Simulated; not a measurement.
**A series of single points on Si**

System: Si (P2₁2₁2₁, 4 atoms in the cell).
Method: DFT PBE, scalar-relativistic, plane waves, PAW, PAW set soft_1, no spin polarisation.

The 6 runs differ only in the geometry, by an even scaling of the cell at fixed fractional positions. The structure derives from an entry of the Crystallography Open Database.

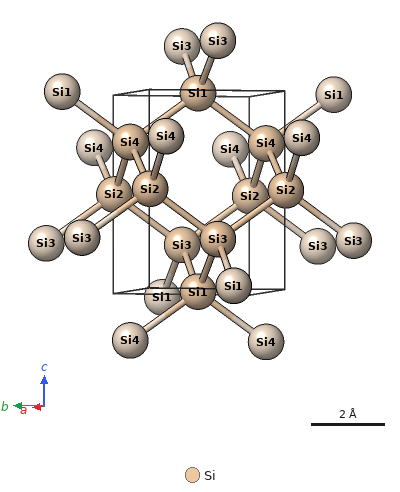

Figure 1. The structure of run 4 (ball-and-stick view of the cell of the calculation, seen at an oblique angle; neighbours outside the cell are drawn fainter; atoms are numbered from 1 in the order of the input).

### Input of run 4
```yaml
crystal:
  lattice:
    - [0.0, -2.7574592735, -2.7574592735]
    - [0.0, 2.7574592735, -2.7574592735]
    - [5.514918547, 0.0, 0.0]
  atoms:
    - { symbol: Si, position: [0.5019786387, 0.5072861443, 0.0] }
    - { symbol: Si, position: [-0.0019786387, -0.0072861443, 0.5] }
    - { symbol: Si, position: [1.0019786387, 0.4927138557, 0.25] }
    - { symbol: Si, position: [0.4980213613, 0.0072861443, 0.75] }
basis:
  ecutwfc: 420
kpoints:
  mp_grid: { grid: [8, 8, 6] }
hamiltonian:
  xc: pbe
  pseudopotentials: { kind: paw, paw: { folder: soft_1 } }
scf:
  occupations: { method: gaussian, width: 0.05 }
output:
  forces: true
  stress: true
  eigenvalues: true
```

Command:
```bash
dft run input.yaml --threads 1 --pin off --max-ram 2048MiB --backend cpu --events-out ev --progress --plain --runs-dir out
```

Lattice vectors (Å) and fractional positions of run 4:
```
   0.000000   -2.757459   -2.757459
   0.000000    2.757459   -2.757459
   5.514919    0.000000    0.000000
Si  0.501979  0.507286  0.000000
Si -0.001979 -0.007286  0.500000
Si  1.001979  0.492714  0.250000
Si  0.498021  0.007286  0.750000
```

Run 5 differs from it as follows:
```diff
-    - [0.0, -2.7574592735, -2.7574592735]
-    - [0.0, 2.7574592735, -2.7574592735]
-    - [5.514918547, 0.0, 0.0]
+    - [0.0, -2.7804312639, -2.7804312639]
+    - [0.0, 2.7804312639, -2.7804312639]
+    - [5.5608625278, 0.0, 0.0]
```

### Results, with one run withheld

| run | volume per atom (Å³) | free energy per atom, from the lowest run given (meV) | pressure (GPa) | gap on the mesh (eV) |
| --- | --- | --- | --- | --- |
| 1 | 18.957 | 34.55 | 7.92 | 0.47 |
| 2 | 19.948 | 3.57 | 2.33 | 0.57 |
| 3 | 20.453 | 0.00 | −0.01 | 0.61 |
| 4 | 20.967 | 3.46 | −2.10 | 0.66 |
| 5 | 21.495 | ? | ? | ? |
| 6 | 22.026 | 29.50 | −5.61 | 0.73 |

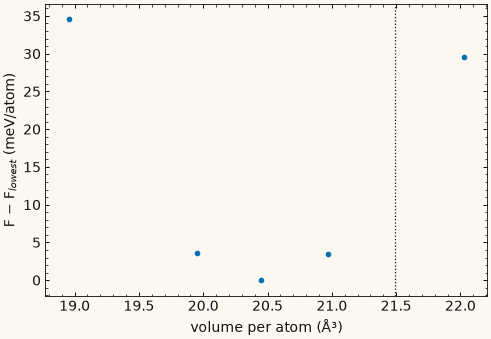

Figure 2. Free energy per atom of the runs given; the dotted line marks run 5.

Fit the runs given and predict run 5.

A cubic polynomial in V^(−2/3) (the Birch–Murnaghan form), fitted to the 5 runs given, misses them by under 0.01 meV per atom. With x = V^(−2/3) − 0.13382 Å⁻², it reads F = 0.0055929 + 140.65 x + 7.1333e+05 x² + 8.2503e+05 x³ (meV per atom). At run 5 it gives 13.54 meV per atom, and the run itself gives 13.56. The slope of the fit gives a pressure −dF/dV of −3.97 GPa there, and the run prints −3.98 GPa. The fit has its minimum at 20.450 Å³ per atom, where V d²F/dV² gives 88.8 GPa. Cell shape and fractional positions are held, so this is the stiffness under even scaling; the relaxed bulk modulus wasn't computed. The gap on the mesh goes, without turning, from 0.47 eV in run 1 to 0.73 eV in run 6; run 5 has 0.69 eV. These are gaps of this functional on this mesh, which can miss the band edges; they aren't the measured gap.

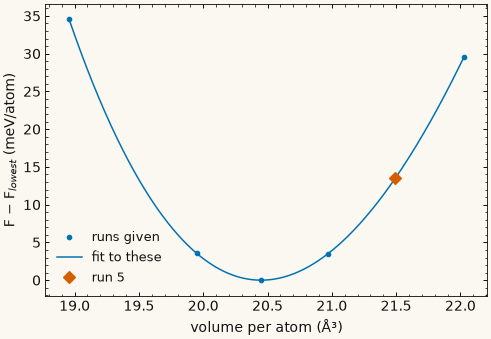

Figure 3. The fit and the withheld run.

### Output, shortened to warnings, some set-up lines, iterations and results (run 5)
```
Basis set: ecut = 420 eV, 1715 PW (Γ), exchange–correlation on 54×54×80 points (8 copies of the dense FFT grid, shifted against one another)
Symmetry: 4 space group operations
k-points: 100 of 384 (time reversal used)
Initial density: superposition of atomic densities (chi_scale 0.1, normalization cell)
[...]
SCF iter   1: F=—  HF=-2543.468623 eV  |F-HF|=—  |Δ(HF+E_count)|=         —  Δρ=4.22e-2  dr2=1.39e0  ethr=3.10e-3  ⟨swp⟩=7.2  Hψ=9386  notcnv=0
SCF iter   2: F=—  HF=-2543.224399 eV  |F-HF|=—  |Δ(HF+E_count)|=   2.44e-1  Δρ=1.91e-2  dr2=2.50e-1  ethr=3.10e-3  ⟨swp⟩=2.3  Hψ=2524  notcnv=0
SCF iter   3: F=—  HF=-2543.186200 eV  |F-HF|=—  |Δ(HF+E_count)|=   3.82e-2  Δρ=1.20e-3  dr2=8.30e-4  ethr=1.56e-3  ⟨swp⟩=1.9  Hψ=1433  notcnv=0
SCF iter   4: F=—  HF=-2543.186862 eV  |F-HF|=—  |Δ(HF+E_count)|=   6.62e-4  Δρ=2.28e-4  dr2=2.53e-5  ethr=5.19e-6  ⟨swp⟩=2.0  Hψ=2193  notcnv=0
SCF iter   5: F=—  HF=-2543.186913 eV  |F-HF|=—  |Δ(HF+E_count)|=   5.10e-5  Δρ=6.40e-5  dr2=3.19e-6  ethr=1.58e-7  ⟨swp⟩=2.1  Hψ=1940  notcnv=0
SCF iter   6: F=—  HF=-2543.186912 eV  |F-HF|=—  |Δ(HF+E_count)|=   6.00e-7  Δρ=1.61e-5  dr2=2.01e-7  ethr=1.99e-8  ⟨swp⟩=1.5  Hψ=1433  notcnv=0
SCF iter   7: F=-2543.186912 eV  HF=-2543.186912 eV  |F-HF|=4.77e-10  |Δ(HF+E_count)|=   1.68e-8  Δρ=8.47e-7  dr2=5.35e-10  ethr=6.25e-10  ⟨swp⟩=5.4  Hψ=5467  notcnv=0
SCF 1 converged in 7 iterations: F = -2543.186912 eV  dr2 = 5.35e-10
SCF converged after 7 iterations
Free energy (F): -2543.186912 eV
Harris-Foulkes:  -2543.186912 eV  (|F-HF|=4.77e-10)
Internal energy: -2543.186912 eV  (E = F + TS)
E sigma→0 (E₀):  -2543.186912 eV
Fermi energy:    5.847494 eV
--- Per-component energies (eV) ---
  E_band       = 10.112842
  E_kinetic    = 158.175786
  E_local      = -106.650156  (includes V_loc(G=0)·N_el)
  E_nonlocal   = 89.637963
  E_hartree    = 31.557926
  E_xc         = -223.645511
  E_vxc        = -188.130131  (∫ρ·V_xc dr)
  E_paw        = -2045.856261  (= ΣΔE_a)
  E_vpaw       = -6.036446  (= ΣTr[D̂ρ^β])
  E_aug_tail   = 0.000147  (compensation charges beyond the density's cutoff)
  E_ewald      = -446.406807
  E_smearing   = -0.000000  (= −TS)
  E_closure    = -0.000000  (closes the sum)
  Σ components = -2543.186912   (vs F -2543.186912, Δ=0.00e0)
--- Forces (eV/Å), atoms counted from 1 ---
  atom   1  Si     0.00590209    -0.03763849     0.06550018
  atom   2  Si     0.00590209     0.03763849    -0.06550018
  atom   3  Si    -0.00590209     0.06550018    -0.03763849
  atom   4  Si    -0.00590209    -0.06550018     0.03763849
  max |Σ_I F_I| component: 2.08e-17 eV/Å
--- Stress (GPa, compression-positive) ---
       -4.007154       0.000000       0.000000
        0.000000      -3.959130      -0.007001
        0.000000      -0.007001      -3.959130
  P = ⅓ Tr σ = -3.9751 GPa (-39.751 kbar)
```

Run times: 6 timed runs behind this (PBE single point; inputs of 4 atoms) needed 17 to 27 s of wall time each (median 19 s), on one thread of Arm Neoverse N1. The hosts were shared, so the times are rough. The program was a development build.
